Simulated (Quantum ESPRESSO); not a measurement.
**Run report: Y, band-structure run (part 1 of 2)**

System: Y (P6₃/mmc, 4 atoms in the cell).
Method: Kohn-Sham DFT of a periodic cell, PBEsol, GBRV 1.5 PBEsol, no spin polarisation (Quantum ESPRESSO 7.5).

The structure derives from a Materials Project entry.

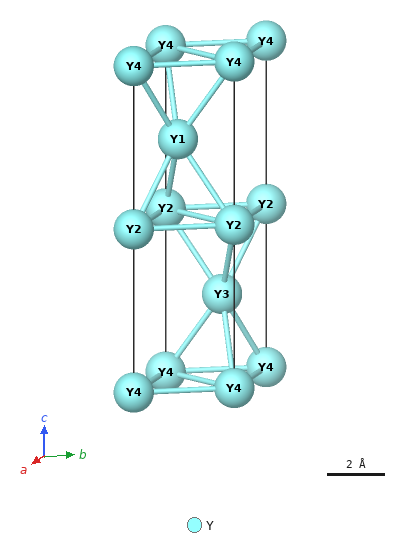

Figure 1. The structure (ball-and-stick view of the cell of the calculation, seen slightly off an axis; atoms are numbered from 1 in the order of the input). An atom can appear more than once, as a periodic image. Near neighbours in the periodic cell (some may lie outside the picture): Y has 12 Y at 3.63 to 3.64 Å.

Input:
```
&CONTROL
  calculation = 'scf'
  prefix = 'pwscf'
  outdir = './tmp'
  pseudo_dir = './pseudo'
  tprnfor = .true.
  tstress = .true.
  disk_io = 'low'
/
&SYSTEM
  ibrav = 0
  celldm(1) = 8
  nat = 4
  ntyp = 1
  ecutwfc = 45
  ecutrho = 360
  nbnd = 31
  occupations = 'smearing'
  smearing = 'fd'
  degauss = 0.00367493
/
&ELECTRONS
  conv_thr = 8d-10
  electron_maxstep = 120
  mixing_beta = 0.5
/
ATOMIC_SPECIES
Y     88.9058 y_pbesol_v1.4.uspp.F.UPF
CELL_PARAMETERS alat
  0.8604263527298   0.0000000000000   0.0000000000000
 -0.4302131763649   0.7451510795450   0.0000000000000
  0.0000000000000   0.0000000000000   2.7977703182335
ATOMIC_POSITIONS crystal
Y      0.6666666667    0.3333333333    0.7500000000
Y      0.0000000000    0.0000000000    0.5000000000
Y      0.3333333333    0.6666666667    0.2500000000
Y      0.0000000000    0.0000000000    0.0000000000
K_POINTS automatic
8 8 3 0 0 0
```

File bands.in:
```
&CONTROL
  calculation = 'bands'
  prefix = 'pwscf'
  outdir = './tmp'
  pseudo_dir = './pseudo'
  disk_io = 'low'
  verbosity = 'high'
/
&SYSTEM
  ibrav = 0
  celldm(1) = 8
  nat = 4
  ntyp = 1
  ecutwfc = 45
  ecutrho = 360
  nbnd = 31
  occupations = 'smearing'
  smearing = 'fd'
  degauss = 0.00367493
/
&ELECTRONS
  conv_thr = 1d-08
  electron_maxstep = 120
  mixing_beta = 0.5
  diago_full_acc = .true.
  startingwfc = 'random'
/
ATOMIC_SPECIES
Y     88.9058 y_pbesol_v1.4.uspp.F.UPF
CELL_PARAMETERS alat
  0.8604263527298   0.0000000000000   0.0000000000000
 -0.4302131763649   0.7451510795450   0.0000000000000
  0.0000000000000   0.0000000000000   2.7977703182335
ATOMIC_POSITIONS crystal
Y      0.6666666667    0.3333333333    0.7500000000
Y      0.0000000000    0.0000000000    0.5000000000
Y      0.3333333333    0.6666666667    0.2500000000
Y      0.0000000000    0.0000000000    0.0000000000
K_POINTS crystal
60
 0.0000000000  0.0000000000  0.0000000000 1
 0.0555555556  0.0000000000  0.0000000000 1
 0.1111111111  0.0000000000  0.0000000000 1
 0.1666666667  0.0000000000  0.0000000000 1
 0.2222222222  0.0000000000  0.0000000000 1
 0.2777777778  0.0000000000  0.0000000000 1
 0.3333333333  0.0000000000  0.0000000000 1
 0.3888888889  0.0000000000  0.0000000000 1
 0.4444444444  0.0000000000  0.0000000000 1
 0.5000000000  0.0000000000  0.0000000000 1
 0.4666666667  0.0666666667  0.0000000000 1
 0.4333333333  0.1333333333  0.0000000000 1
 0.4000000000  0.2000000000  0.0000000000 1
 0.3666666667  0.2666666667  0.0000000000 1
 0.3333333333  0.3333333333  0.0000000000 1
 0.3000000000  0.3000000000  0.0000000000 1
 0.2666666667  0.2666666667  0.0000000000 1
 0.2333333333  0.2333333333  0.0000000000 1
 0.2000000000  0.2000000000  0.0000000000 1
 0.1666666667  0.1666666667  0.0000000000 1
 0.1333333333  0.1333333333  0.0000000000 1
 0.1000000000  0.1000000000  0.0000000000 1
 0.0666666667  0.0666666667  0.0000000000 1
 0.0333333333  0.0333333333  0.0000000000 1
 0.0000000000  0.0000000000  0.0000000000 1
 0.0000000000  0.0000000000  0.2500000000 1
 0.0000000000  0.0000000000  0.5000000000 1
 0.0555555556  0.0000000000  0.5000000000 1
 0.1111111111  0.0000000000  0.5000000000 1
 0.1666666667  0.0000000000  0.5000000000 1
 0.2222222222  0.0000000000  0.5000000000 1
 0.2777777778  0.0000000000  0.5000000000 1
 0.3333333333  0.0000000000  0.5000000000 1
 0.3888888889  0.0000000000  0.5000000000 1
 0.4444444444  0.0000000000  0.5000000000 1
 0.5000000000  0.0000000000  0.5000000000 1
 0.4666666667  0.0666666667  0.5000000000 1
 0.4333333333  0.1333333333  0.5000000000 1
 0.4000000000  0.2000000000  0.5000000000 1
 0.3666666667  0.2666666667  0.5000000000 1
 0.3333333333  0.3333333333  0.5000000000 1
 0.3076923077  0.3076923077  0.5000000000 1
 0.2820512821  0.2820512821  0.5000000000 1
 0.2564102564  0.2564102564  0.5000000000 1
 0.2307692308  0.2307692308  0.5000000000 1
 0.2051282051  0.2051282051  0.5000000000 1
 0.1794871795  0.1794871795  0.5000000000 1
 0.1538461538  0.1538461538  0.5000000000 1
 0.1282051282  0.1282051282  0.5000000000 1
 0.1025641026  0.1025641026  0.5000000000 1
 0.0769230769  0.0769230769  0.5000000000 1
 0.0512820513  0.0512820513  0.5000000000 1
 0.0256410256  0.0256410256  0.5000000000 1
 0.0000000000  0.0000000000  0.5000000000 1
 0.5000000000  0.0000000000  0.5000000000 1
 0.5000000000  0.0000000000  0.2500000000 1
 0.5000000000  0.0000000000  0.0000000000 1
 0.3333333333  0.3333333333  0.0000000000 1
 0.3333333333  0.3333333333  0.2500000000 1
 0.3333333333  0.3333333333  0.5000000000 1
```

Launch command:
```bash
OMP_NUM_THREADS=1 mpirun -n 2 pw.x -nk 2 -in pw.in > pw.out
OMP_NUM_THREADS=1 mpirun -n 2 pw.x -nk 2 -in bands.in > bands.out
```

What the program printed:
```
This program is part of the open-source Quantum ESPRESSO suite
     for quantum simulation of materials; please cite
         "P. Giannozzi et al., J. Phys.:Condens. Matter 21 395502 (2009);
         "P. Giannozzi et al., J. Phys.:Condens. Matter 29 465901 (2017);
         "P. Giannozzi et al., J. Chem. Phys. 152 154105 (2020);
          URL
     in publications or presentations arising from this work. More details at

     Message from routine setup:
     using ibrav=0 with symmetry is DISCOURAGED, use correct ibrav instead

     K-points division:     npool     =       2
     Subspace diagonalization in iterative solution of the eigenvalue problem:
     a serial algorithm will be used

     G-vector sticks info
     --------------------
     sticks:   dense  smooth     PW     G-vecs:    dense   smooth      PW
     Sum        1165     583    163               105747    37469    5949

     Using Slab Decomposition

     bravais-lattice index     =            0
     lattice parameter (alat)  =       8.0000  a.u.
     unit-cell volume          =     918.4173 (a.u.)^3
     number of atoms/cell      =            4
     number of atomic types    =            1
     number of electrons       =        44.00
     number of Kohn-Sham states=           31
     kinetic-energy cutoff     =      45.0000  Ry
     charge density cutoff     =     360.0000  Ry
     scf convergence threshold =      8.0E-10
     mixing beta               =       0.5000
     number of iterations used =            8  plain     mixing
     Exchange-correlation= SLA  PW   PSX  PSC
                           (   1   4  10   8   0   0   0)

     celldm(1)=   8.000000  celldm(2)=   0.000000  celldm(3)=   0.000000
     celldm(4)=   0.000000  celldm(5)=   0.000000  celldm(6)=   0.000000

     crystal axes: (cart. coord. in units of alat)
               a(1) = (   0.860426   0.000000   0.000000 )
               a(2) = (  -0.430213   0.745151   0.000000 )
               a(3) = (   0.000000   0.000000   2.797770 )

     reciprocal axes: (cart. coord. in units 2 pi/alat)
               b(1) = (  1.162215  0.671005 -0.000000 )
               b(2) = (  0.000000  1.342010  0.000000 )
               b(3) = (  0.000000 -0.000000  0.357427 )

     PseudoPot. # 1 for Y  read from file:
     y_pbesol_v1.4.uspp.F.UPF
     Pseudo is Ultrasoft + core correction, Zval = 11.0
     Generated by new atomic code, or converted to UPF format
     Using radial grid of  885 points,  6 beta functions with:
                l(1) =   0
                l(2) =   0
                l(3) =   1
                l(4) =   1
                l(5) =   2
                l(6) =   2
     Q(r) pseudized with  8 coefficients,  rinner =    1.200   1.200   1.200
                                                       1.200   1.200

     atomic species   valence    mass     pseudopotential
     Y                11.00    88.90580     Y ( 1.00)

     24 Sym. Ops., with inversion, found (12 have fractional translation)

   Cartesian axes

     site n.     atom                  positions (alat units)
         1        Y      tau(   1) = (   0.4302132   0.2483837   2.0983277  )
         2        Y      tau(   2) = (   0.0000000   0.0000000   1.3988852  )
         3        Y      tau(   3) = (  -0.0000000   0.4967674   0.6994426  )
         4        Y      tau(   4) = (   0.0000000   0.0000000   0.0000000  )

     number of k points=    20  Fermi-Dirac smearing, width (Ry)=  0.0037
                       cart. coord. in units 2pi/alat
        k(    1) = (   0.0000000   0.0000000   0.0000000), wk =   0.0104167
        k(    2) = (   0.0000000   0.0000000   0.1191425), wk =   0.0208333
        k(    3) = (   0.0000000   0.1677512   0.0000000), wk =   0.0625000
        k(    4) = (   0.0000000   0.1677512   0.1191425), wk =   0.1250000
        k(    5) = (   0.0000000   0.3355024   0.0000000), wk =   0.0625000
        k(    6) = (   0.0000000   0.3355024   0.1191425), wk =   0.1250000
        k(    7) = (   0.0000000   0.5032536   0.0000000), wk =   0.0625000
        k(    8) = (   0.0000000   0.5032536   0.1191425), wk =   0.1250000
        k(    9) = (   0.0000000  -0.6710049   0.0000000), wk =   0.0312500
        k(   10) = (   0.0000000  -0.6710049   0.1191425), wk =   0.0625000
        k(   11) = (   0.1452768   0.2516268   0.0000000), wk =   0.0625000
        k(   12) = (   0.1452768   0.2516268   0.1191425), wk =   0.1250000
        k(   13) = (   0.1452768   0.4193780   0.0000000), wk =   0.1250000
        k(   14) = (   0.1452768   0.4193780   0.1191425), wk =   0.2500000
        k(   15) = (   0.1452768   0.5871293   0.0000000), wk =   0.1250000
        k(   16) = (   0.1452768   0.5871293   0.1191425), wk =   0.2500000
        k(   17) = (   0.2905536   0.5032536   0.0000000), wk =   0.0625000
        k(   18) = (   0.2905536   0.5032536   0.1191425), wk =   0.1250000
        k(   19) = (   0.2905536   0.6710049   0.0000000), wk =   0.0625000
        k(   20) = (   0.2905536   0.6710049   0.1191425), wk =   0.1250000

     Dense  grid:   105747 G-vectors     FFT dimensions: (  45,  45, 144)

     Smooth grid:    37469 G-vectors     FFT dimensions: (  30,  30,  96)

     Check: negative core charge=   -0.000001

     Initial potential from superposition of free atoms

     starting charge      43.9835, renormalised to      44.0000
     Starting wfcs are   52 randomized atomic wfcs

     Self-consistent Calculation

     iteration #  1     ecut=    45.00 Ry     beta= 0.50
     Davidson diagonalization with overlap
     ethr =  1.00E-02,  avg # of iterations =  2.0

     Threshold (ethr) on eigenvalues was too large:
     Diagonalizing with lowered threshold

     Davidson diagonalization with overlap
     ethr =  4.17E-05,  avg # of iterations =  4.5

     total energy              =    -370.61312667 Ry
     estimated scf accuracy    <       0.02462401 Ry

     iteration #  2     ecut=    45.00 Ry     beta= 0.50
     Davidson diagonalization with overlap
     ethr =  5.60E-05,  avg # of iterations =  1.6

     total energy              =    -370.61422214 Ry
     estimated scf accuracy    <       0.00318590 Ry

     iteration #  3     ecut=    45.00 Ry     beta= 0.50
     Davidson diagonalization with overlap
     ethr =  7.24E-06,  avg # of iterations =  3.6

     total energy              =    -370.61474519 Ry
     estimated scf accuracy    <       0.00320072 Ry

     iteration #  4     ecut=    45.00 Ry     beta= 0.50
     Davidson diagonalization with overlap
     ethr =  7.24E-06,  avg # of iterations =  1.4

     total energy              =    -370.61515436 Ry
     estimated scf accuracy    <       0.00027898 Ry

     iteration #  5     ecut=    45.00 Ry     beta= 0.50
     Davidson diagonalization with overlap
     ethr =  6.34E-07,  avg # of iterations =  3.8

     total energy              =    -370.61520848 Ry
     estimated scf accuracy    <       0.00008347 Ry

     iteration #  6     ecut=    45.00 Ry     beta= 0.50
     Davidson diagonalization with overlap
     ethr =  1.90E-07,  avg # of iterations =  2.0

     total energy              =    -370.61521663 Ry
     estimated scf accuracy    <       0.00000356 Ry

     iteration #  7     ecut=    45.00 Ry     beta= 0.50
     Davidson diagonalization with overlap
     ethr =  8.10E-09,  avg # of iterations =  5.2

     total energy              =    -370.61521986 Ry
     estimated scf accuracy    <       0.00000120 Ry

     iteration #  8     ecut=    45.00 Ry     beta= 0.50
     Davidson diagonalization with overlap
     ethr =  2.72E-09,  avg # of iterations =  3.0

     total energy              =    -370.61522012 Ry
     estimated scf accuracy    <       0.00000001 Ry

     iteration #  9     ecut=    45.00 Ry     beta= 0.50
     Davidson diagonalization with overlap
     ethr =  2.76E-11,  avg # of iterations =  5.8

     total energy              =    -370.61522014 Ry
     estimated scf accuracy    <          3.3E-09 Ry
```

Time and hardware: the PBEsol band structure behind this (4 atoms in its input) took 3.1 min of wall time on 2 MPI ranks of Arm Neoverse V1. The host was shared, so the time is rough.
